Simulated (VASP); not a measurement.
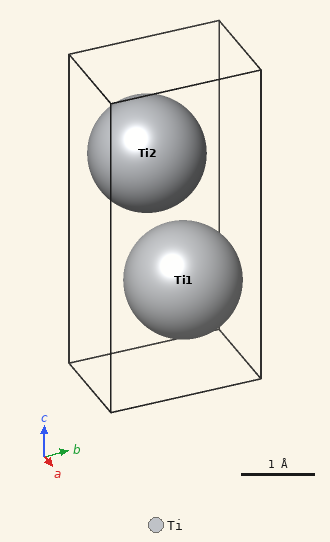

Fig. 1: The structure as given in the input (spheres-only view of the cell of the calculation, seen slightly off an axis; atoms are numbered from 1 in the order of the input).

# Geometry relaxation of Ti (part 1 of 3)

System: Ti (P6₃/mmc, 2 atoms in the cell).
Method: Kohn-Sham DFT of a periodic cell, PBE, VASP PAW PBE potentials, recommended, no spin polarisation (VASP 6.6.1).

The structure derives from an entry of the Crystallography Open Database.

**INCAR**
```
PREC = Accurate
ENCUT = 200
EDIFF = 1E-7
ISMEAR = 0
SIGMA = 0.1
LREAL = False
LASPH = True
NELM = 80
ALGO = Normal
ISIF = 3
LWAVE = False
LCHARG = False
GGA = PE
IBRION = 2
NSW = 80
EDIFFG = -0.002
```

**KPOINTS**
```
Automatic mesh
0
Gamma
  18 18 10
```

**POSCAR**
```
Ti                                      
1.0
    2.8028905237      0.0000000000     -0.0000000000
   -1.4014452619      2.4273743966     -0.0000000000
   -0.0000000000      0.0000000000      4.4287959534
  Ti            
     2
Direct
     0.3333333300000021    0.6666666699999979    0.2500000000000000
     0.6666666699999979    0.3333333300000021    0.7500000000000000
```

Hardware: 1 thread of Intel Xeon (Granite Rapids), 64 GiB of memory available, shared host.

Run as:
```bash
cat potpaw_PBE.64/Ti_sv/POTCAR > POTCAR
mpirun -np 1 vasp_std > vasp.out
```

**OSZICAR**
```
N       E                     dE             d eps       ncg     rms          rms(c)
DAV:   1     0.147781547820E+03    0.14778E+03   -0.84330E+03  7688   0.107E+03
DAV:   2     0.189670981900E+01   -0.14588E+03   -0.14465E+03  7552   0.335E+02
DAV:   3    -0.164342454087E+02   -0.18331E+02   -0.18208E+02 13440   0.906E+01
DAV:   4    -0.168220082830E+02   -0.38776E+00   -0.38768E+00  7456   0.136E+01
DAV:   5    -0.168291635638E+02   -0.71553E-02   -0.71553E-02 10856   0.140E+00    0.169E+01
DAV:   6    -0.147801422646E+02    0.20490E+01   -0.65666E+00  8336   0.285E+01    0.515E+00
DAV:   7    -0.147488052912E+02    0.31337E-01   -0.11353E+00 10672   0.939E+00    0.172E+00
DAV:   8    -0.147947135655E+02   -0.45908E-01   -0.27537E-01  8896   0.469E+00    0.756E-01
DAV:   9    -0.147812334564E+02    0.13480E-01   -0.79893E-02  8512   0.279E+00    0.251E-01
DAV:  10    -0.147809810045E+02    0.25245E-03   -0.12050E-03 11256   0.307E-01    0.573E-02
DAV:  11    -0.147810483612E+02   -0.67357E-04   -0.14309E-04 10160   0.108E-01    0.380E-03
DAV:  12    -0.147810422275E+02    0.61337E-05   -0.65671E-06  9440   0.145E-02    0.295E-03
DAV:  13    -0.147810565861E+02   -0.14359E-04   -0.98875E-07  9120   0.769E-03    0.158E-03
DAV:  14    -0.147810555696E+02    0.10165E-05   -0.21874E-07  6856   0.287E-03    0.262E-04
DAV:  15    -0.147810572243E+02   -0.16547E-05   -0.11439E-08  4120   0.100E-03    0.118E-04
DAV:  16    -0.147810575638E+02   -0.33949E-06   -0.24905E-09  3968   0.579E-04    0.277E-05
DAV:  17    -0.147810576500E+02   -0.86136E-07   -0.75814E-10  3888   0.208E-04
   1 F= -.14781058E+02 E0= -.14776575E+02  d E =-.147811E+02
       N       E                     dE             d eps       ncg     rms          rms(c)
DAV:   1    -0.776728330502E+02   -0.62892E+02   -0.19731E+03  8296   0.524E+02    0.105E+02
DAV:   2    -0.149782747519E+02    0.62695E+02   -0.16148E+02  7704   0.205E+02    0.275E+01
DAV:   3    -0.650670379751E+01    0.84716E+01   -0.48457E+01 10424   0.772E+01    0.214E+01
DAV:   4    -0.836618843664E+01   -0.18595E+01   -0.16872E+01 10360   0.237E+01    0.312E+00
DAV:   5    -0.846307566694E+01   -0.96887E-01   -0.32853E-01  8712   0.621E+00    0.309E+00
DAV:   6    -0.933523324850E+01   -0.87216E+00   -0.97446E-01  9536   0.126E+01    0.397E+00
DAV:   7    -0.950541824395E+01   -0.17018E+00   -0.90953E-01  9984   0.374E+00    0.693E-01
DAV:   8    -0.952899841492E+01   -0.23580E-01   -0.65752E-02 10480   0.144E+00    0.415E-01
DAV:   9    -0.953114254696E+01   -0.21441E-02   -0.45866E-03  7448   0.534E-01    0.159E-01
DAV:  10    -0.953090750608E+01    0.23504E-03   -0.29469E-04  8384   0.176E-01    0.977E-02
DAV:  11    -0.953129962266E+01   -0.39212E-03   -0.70537E-04  8696   0.179E-01    0.380E-02
DAV:  12    -0.953128586165E+01    0.13761E-04   -0.91059E-05  8320   0.745E-02    0.200E-02
DAV:  13    -0.953127760395E+01    0.82577E-05   -0.31328E-06  8480   0.129E-02    0.808E-03
DAV:  14    -0.953127910987E+01   -0.15059E-05   -0.52521E-07  7600   0.611E-03    0.202E-03
DAV:  15    -0.953127978429E+01   -0.67442E-06   -0.17011E-07  5240   0.234E-03    0.546E-04
DAV:  16    -0.953128015847E+01   -0.37418E-06   -0.44885E-08  3736   0.170E-03    0.145E-04
DAV:  17    -0.953128034501E+01   -0.18654E-06   -0.17945E-08  3648   0.110E-03    0.180E-04
DAV:  18    -0.953128032876E+01    0.16249E-07   -0.66742E-09  3600   0.702E-04
   2 F= -.95312803E+01 E0= -.95266452E+01  d E =0.524978E+01
       N       E                     dE             d eps       ncg     rms          rms(c)
DAV:   1    -0.630935231044E+02   -0.53562E+02   -0.15702E+03  9896   0.641E+02    0.723E+01
DAV:   2    -0.108545100795E+02    0.52239E+02   -0.29610E+02  9864   0.156E+02    0.230E+01
DAV:   3    -0.950094899693E+01    0.13536E+01   -0.78154E+01 10192   0.646E+01    0.119E+01
DAV:   4    -0.116714896094E+02   -0.21705E+01   -0.34129E+00  8880   0.161E+01    0.734E+00
DAV:   5    -0.107418576876E+02    0.92963E+00   -0.16605E-01 10552   0.256E+00    0.779E+00
DAV:   6    -0.149887870869E+02   -0.42469E+01   -0.10270E+01  8968   0.144E+01    0.289E+00
DAV:   7    -0.150732504979E+02   -0.84463E-01   -0.52219E-01  8848   0.683E+00    0.527E-01
DAV:   8    -0.150847219191E+02   -0.11471E-01   -0.13138E-02 11344   0.873E-01    0.595E-01
DAV:   9    -0.150848567442E+02   -0.13483E-03   -0.62192E-03  8328   0.863E-01    0.252E-01
DAV:  10    -0.150858740380E+02   -0.10173E-02   -0.26313E-03  8960   0.538E-01    0.753E-02
DAV:  11    -0.150857040259E+02    0.17001E-03   -0.20344E-04  8896   0.138E-01    0.111E-02
DAV:  12    -0.150857253114E+02   -0.21285E-04   -0.55226E-06  9416   0.222E-02    0.479E-03
DAV:  13    -0.150857301389E+02   -0.48275E-05   -0.18005E-06 10456   0.144E-02    0.101E-03
DAV:  14    -0.150857300984E+02    0.40544E-07   -0.12414E-07  5224   0.318E-03
   3 F= -.15085730E+02 E0= -.15080965E+02  d E =-.304672E+00
       N       E                     dE             d eps       ncg     rms          rms(c)
DAV:   1    -0.151640966388E+02   -0.78366E-01   -0.21420E+00  8792   0.199E+01    0.230E+00
DAV:   2    -0.150966383150E+02    0.67458E-01   -0.30007E-01 10448   0.580E+00    0.762E-01
DAV:   3    -0.150896756583E+02    0.69627E-02   -0.56901E-02  9536   0.188E+00    0.327E-01
DAV:   4    -0.150916424752E+02   -0.19668E-02   -0.11254E-02  9840   0.691E-01    0.908E-02
DAV:   5    -0.150929286984E+02   -0.12862E-02   -0.27430E-03  9432   0.346E-01    0.128E-01
DAV:   6    -0.150936197679E+02   -0.69107E-03   -0.11734E-03 10896   0.170E-01    0.235E-02
DAV:   7    -0.150935419204E+02    0.77848E-04   -0.29447E-05  8088   0.385E-02    0.685E-03
DAV:   8    -0.150935187330E+02    0.23187E-04   -0.64368E-06 10096   0.161E-02    0.242E-03
DAV:   9    -0.150935108900E+02    0.78430E-05   -0.79252E-08  4960   0.235E-03    0.367E-04
DAV:  10    -0.150935081517E+02    0.27384E-05   -0.62180E-09  3904   0.748E-04    0.561E-05
DAV:  11    -0.150935080653E+02    0.86327E-07   -0.15826E-09  3760   0.356E-04
   4 F= -.15093508E+02 E0= -.15088703E+02  d E =-.312450E+00
       N       E                     dE             d eps       ncg     rms          rms(c)
DAV:   1    -0.150949429104E+02   -0.14348E-02   -0.37884E-02  8824   0.268E+00    0.305E-01
DAV:   2    -0.150936748678E+02    0.12680E-02   -0.53276E-03 10448   0.769E-01    0.102E-01
DAV:   3    -0.150935721305E+02    0.10274E-03   -0.10142E-03  9056   0.250E-01    0.422E-02
DAV:   4    -0.150936501815E+02   -0.78051E-04   -0.19525E-04 10240   0.921E-02    0.125E-02
DAV:   5    -0.150936896926E+02   -0.39511E-04   -0.52157E-05  9240   0.465E-02    0.172E-02
DAV:   6    -0.150936810011E+02    0.86915E-05   -0.19576E-05 10920   0.237E-02    0.317E-03
DAV:   7    -0.150936931692E+02   -0.12168E-04   -0.45236E-07  5816   0.479E-03    0.959E-04
DAV:   8    -0.150936960006E+02   -0.28314E-05   -0.11840E-07  4928   0.239E-03    0.249E-04
DAV:   9    -0.150936971966E+02   -0.11960E-05   -0.18725E-08  3576   0.107E-03    0.133E-04
DAV:  10    -0.150936971548E+02    0.41757E-07   -0.75517E-09  3576   0.594E-04
   5 F= -.15093697E+02 E0= -.15088896E+02  d E =-.312640E+00
       N       E                     dE             d eps       ncg     rms          rms(c)
DAV:   1    -0.150944096210E+02   -0.71242E-03   -0.25388E-02  8800   0.219E+00    0.249E-01
DAV:   2    -0.150935502964E+02    0.85932E-03   -0.35761E-03 10448   0.630E-01    0.832E-02
DAV:   3    -0.150934843175E+02    0.65979E-04   -0.67657E-04  9048   0.204E-01    0.346E-02
DAV:   4    -0.150935421585E+02   -0.57841E-04   -0.13135E-04 10256   0.753E-02    0.102E-02
DAV:   5    -0.150935706488E+02   -0.28490E-04   -0.34853E-05  9224   0.381E-02    0.141E-02
DAV:   6    -0.150935621473E+02    0.85016E-05   -0.13238E-05 10920   0.195E-02    0.261E-03
DAV:   7    -0.150935719596E+02   -0.98124E-05   -0.30866E-07  5552   0.397E-03    0.744E-04
DAV:   8    -0.150935745014E+02   -0.25418E-05   -0.65265E-08  4008   0.192E-03    0.180E-04
DAV:   9    -0.150935755084E+02   -0.10070E-05   -0.18800E-08  3560   0.107E-03    0.156E-04
DAV:  10    -0.150935753489E+02    0.15955E-06   -0.85071E-09  3576   0.606E-04    0.337E-05
DAV:  11    -0.150935754515E+02   -0.10263E-06   -0.40354E-09  3560   0.408E-04    0.147E-05
DAV:  12    -0.150935754981E+02   -0.46616E-07   -0.18517E-09  3552   0.213E-04
   6 F= -.15093575E+02 E0= -.15088777E+02  d E =-.312518E+00
       N       E                     dE             d eps       ncg     rms          rms(c)
DAV:   1    -0.150936550018E+02   -0.79550E-04   -0.33250E-03  7576   0.790E-01    0.559E-02
DAV:   2    -0.150936370761E+02    0.17926E-04   -0.17466E-04  7200   0.161E-01    0.279E-02
DAV:   3    -0.150936040821E+02    0.32994E-04   -0.55628E-05 10552   0.728E-02    0.661E-03
DAV:   4    -0.150935980021E+02    0.60800E-05   -0.41046E-06  7896   0.266E-02    0.284E-03
DAV:   5    -0.150935967196E+02    0.12824E-05   -0.51879E-07  6504   0.635E-03    0.159E-03
DAV:   6    -0.150935984144E+02   -0.16947E-05   -0.89077E-08  3848   0.427E-03    0.288E-04
DAV:   7    -0.150935982617E+02    0.15261E-06   -0.23633E-08  3656   0.146E-03    0.173E-04
DAV:   8    -0.150935981295E+02    0.13226E-06   -0.55586E-09  3624   0.747E-04    0.842E-05
DAV:   9    -0.150935981142E+02    0.15277E-07   -0.15202E-09  3592   0.386E-04
   7 F= -.15093598E+02 E0= -.15088788E+02  d E =-.226161E-04
       N       E                     dE             d eps       ncg     rms          rms(c)
DAV:   1    -0.150936049031E+02   -0.67736E-05   -0.31638E-04  7624   0.244E-01    0.173E-02
DAV:   2    -0.150936084113E+02   -0.35082E-05   -0.16581E-05  7216   0.496E-02    0.860E-03
DAV:   3    -0.150936013874E+02    0.70239E-05   -0.52712E-06 10568   0.224E-02    0.204E-03
DAV:   4    -0.150935994891E+02    0.18983E-05   -0.38446E-07  6656   0.819E-03    0.872E-04
DAV:   5    -0.150935990867E+02    0.40243E-06   -0.46236E-08  3728   0.206E-03    0.444E-04
DAV:   6    -0.150935995825E+02   -0.49579E-06   -0.14976E-08  3640   0.158E-03    0.795E-05
DAV:   7    -0.150935995177E+02    0.64801E-07   -0.46251E-09  3616   0.550E-04
   8 F= -.15093600E+02 E0= -.15088785E+02  d E =-.240196E-04
       N       E                     dE             d eps       ncg     rms          rms(c)
DAV:   1    -0.150936226258E+02   -0.23043E-04   -0.16857E-04 10184   0.178E-01    0.207E-02
DAV:   2    -0.150936223871E+02    0.23872E-06   -0.21072E-05  9992   0.497E-02    0.632E-03
DAV:   3    -0.150936196027E+02    0.27844E-05   -0.47602E-06  9696   0.167E-02    0.276E-03
DAV:   4    -0.150936171296E+02    0.24731E-05   -0.78220E-07  7104   0.581E-03    0.870E-04
DAV:   5    -0.150936168332E+02    0.29641E-06   -0.28463E-07  6872   0.374E-03    0.126E-03
DAV:   6    -0.150936179715E+02   -0.11382E-05   -0.12518E-07  5008   0.233E-03    0.147E-04
DAV:   7    -0.150936170320E+02    0.93942E-06   -0.14352E-08  3552   0.855E-04    0.187E-04
DAV:   8    -0.150936172766E+02   -0.24452E-06   -0.70397E-09  3552   0.674E-04    0.387E-05
DAV:   9    -0.150936170090E+02    0.26754E-06   -0.31712E-09  3552   0.324E-04    0.443E-05
DAV:  10    -0.150936170006E+02    0.84392E-08   -0.14706E-09  3552   0.209E-04
   9 F= -.15093617E+02 E0= -.15088803E+02  d E =-.174829E-04
       N       E                     dE             d eps       ncg     rms          rms(c)
DAV:   1    -0.150937115682E+02   -0.94559E-04   -0.15188E-03 10312   0.533E-01    0.624E-02
DAV:   2    -0.150936763758E+02    0.35192E-04   -0.19060E-04  9976   0.149E-01    0.192E-02
DAV:   3    -0.150936653414E+02    0.11034E-04   -0.43041E-05  9688   0.501E-02    0.832E-03
DAV:   4    -0.150936591511E+02    0.61903E-05   -0.72606E-06  9608   0.176E-02    0.273E-03
DAV:   5    -0.150936584692E+02    0.68182E-06   -0.20730E-06  9440   0.989E-03    0.362E-03
DAV:   6    -0.150936628328E+02   -0.43636E-05   -0.92043E-07  7392   0.535E-03    0.530E-04
DAV:   7    -0.150936606040E+02    0.22289E-05   -0.35987E-08  3600   0.141E-03    0.145E-04
DAV:   8    -0.150936596266E+02    0.97737E-06   -0.10063E-08  3552   0.868E-04    0.139E-04
DAV:   9    -0.150936596115E+02    0.15053E-07   -0.35558E-09  3552   0.487E-04
  10 F= -.15093660E+02 E0= -.15088845E+02  d E =-.600938E-04
       N       E                     dE             d eps       ncg     rms          rms(c)
DAV:   1    -0.150939087029E+02   -0.24908E-03   -0.60832E-03 10336   0.107E+00    0.125E-01
DAV:   2    -0.150937351008E+02    0.17360E-03   -0.76110E-04  9976   0.298E-01    0.384E-02
DAV:   3    -0.150937054676E+02    0.29633E-04   -0.17263E-04  9696   0.100E-01    0.166E-02
DAV:   4    -0.150936968460E+02    0.86215E-05   -0.29055E-05  9936   0.353E-02    0.549E-03
DAV:   5    -0.150936975856E+02   -0.73957E-06   -0.81151E-06  9496   0.196E-02    0.722E-03
DAV:   6    -0.150937072534E+02   -0.96678E-05   -0.38373E-06 10448   0.106E-02    0.129E-03
DAV:   7    -0.150937029302E+02    0.43232E-05   -0.81046E-08  4560   0.217E-03    0.236E-04
DAV:   8    -0.150937010785E+02    0.18517E-05   -0.86501E-09  3616   0.750E-04    0.994E-05
DAV:   9    -0.150937007578E+02    0.32073E-06   -0.35907E-09  3576   0.441E-04    0.417E-05
DAV:  10    -0.150937007075E+02    0.50284E-07   -0.17507E-09  3560   0.255E-04
  11 F= -.15093701E+02 E0= -.15088887E+02  d E =-.101190E-03
       N       E                     dE             d eps       ncg     rms          rms(c)
DAV:   1    -0.150937118635E+02   -0.11106E-04   -0.29064E-04 10328   0.233E-01    0.274E-02
DAV:   2    -0.150937090991E+02    0.27643E-05   -0.36380E-05  9992   0.652E-02    0.838E-03
DAV:   3    -0.150937051557E+02    0.39435E-05   -0.82656E-06  9696   0.219E-02    0.364E-03
DAV:   4    -0.150937019726E+02    0.31831E-05   -0.13628E-06  7160   0.769E-03    0.114E-03
DAV:   5    -0.150937015443E+02    0.42829E-06   -0.49482E-07  7848   0.485E-03    0.165E-03
DAV:   6    -0.150937028815E+02   -0.13372E-05   -0.17329E-07  5280   0.261E-03    0.223E-04
DAV:   7    -0.150937023117E+02    0.56973E-06   -0.22765E-08  3560   0.945E-04    0.990E-05
DAV:   8    -0.150937018978E+02    0.41399E-06   -0.81606E-09  3552   0.712E-04    0.678E-05
DAV:   9    -0.150937018554E+02    0.42312E-07   -0.31602E-09  3552   0.334E-04
  12 F= -.15093702E+02 E0= -.15088888E+02  d E =-.102338E-03
       N       E                     dE             d eps       ncg     rms          rms(c)
DAV:   1    -0.150937022428E+02   -0.34509E-06   -0.44726E-06  7544   0.287E-02    0.199E-03
DAV:   2    -0.150937013055E+02    0.93734E-06   -0.20613E-07  5552   0.555E-03    0.999E-04
DAV:   3    -0.150937019628E+02   -0.65734E-06   -0.60427E-08  3696   0.240E-03    0.147E-04
DAV:   4    -0.150937021310E+02   -0.16819E-06   -0.80898E-09  3568   0.110E-03    0.699E-05
DAV:   5    -0.150937021841E+02   -0.53048E-07   -0.18920E-09  3552   0.402E-04
  13 F= -.15093702E+02 E0= -.15088889E+02  d E =-.328650E-06
       N       E                     dE             d eps       ncg     rms          rms(c)
DAV:   1    -0.150937036202E+02   -0.14891E-05   -0.40184E-05  7496   0.861E-02    0.595E-03
DAV:   2    -0.150937007219E+02    0.28983E-05   -0.19345E-06  7376   0.166E-02    0.303E-03
DAV:   3    -0.150937024474E+02   -0.17255E-05   -0.60511E-07  8432   0.785E-03    0.468E-04
DAV:   4    -0.150937029665E+02   -0.51910E-06   -0.43190E-08  3656   0.310E-03    0.247E-04
DAV:   5    -0.150937029965E+02   -0.30004E-07   -0.72719E-09  3600   0.924E-04
  14 F= -.15093703E+02 E0= -.15088891E+02  d E =-.114104E-05
       N       E                     dE             d eps       ncg     rms          rms(c)
DAV:   1    -0.150937062016E+02   -0.32352E-05   -0.16080E-04  7640   0.172E-01    0.119E-02
DAV:   2    -0.150936993597E+02    0.68419E-05   -0.76490E-06  7232   0.332E-02    0.606E-03
DAV:   3    -0.150937024849E+02   -0.31252E-05   -0.24306E-06  9992   0.156E-02    0.935E-04
DAV:   4    -0.150937035626E+02   -0.10778E-05   -0.14108E-07  4144   0.555E-03    0.494E-04
DAV:   5    -0.150937035856E+02   -0.23014E-07   -0.21546E-08  3656   0.153E-03
  15 F= -.15093704E+02 E0= -.15088894E+02  d E =-.173019E-05
```

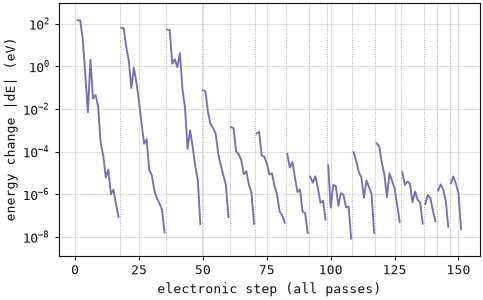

Fig. 2: Convergence of the self-consistent field: energy change |dE| against the electronic step. Each stretch between dotted lines is the SCF of one geometry step of a relaxation. The 15 ionic steps take 5 to 18 electronic steps each. The density is held fixed in the first few steps, and dE rises again when its update begins.

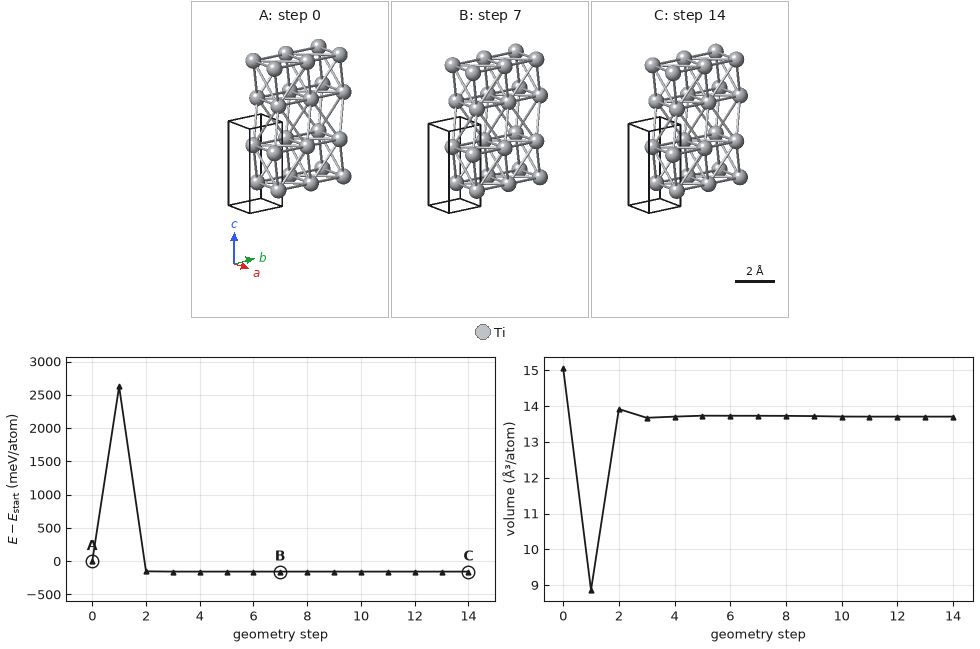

Fig. 3: Frames of the relaxation (ball-and-stick view of the cell of the calculation, repeated 2 × 3 × 2, seen slightly off an axis) above the curves, on which the letters mark them (steps are counted from 0).

Time and hardware: the PBE cell relaxation behind this (2 atoms in its input) took 2 min of wall time on one MPI rank of Intel Xeon 6975P-C (Granite Rapids). The machine was shared with other jobs, which can slow a run.
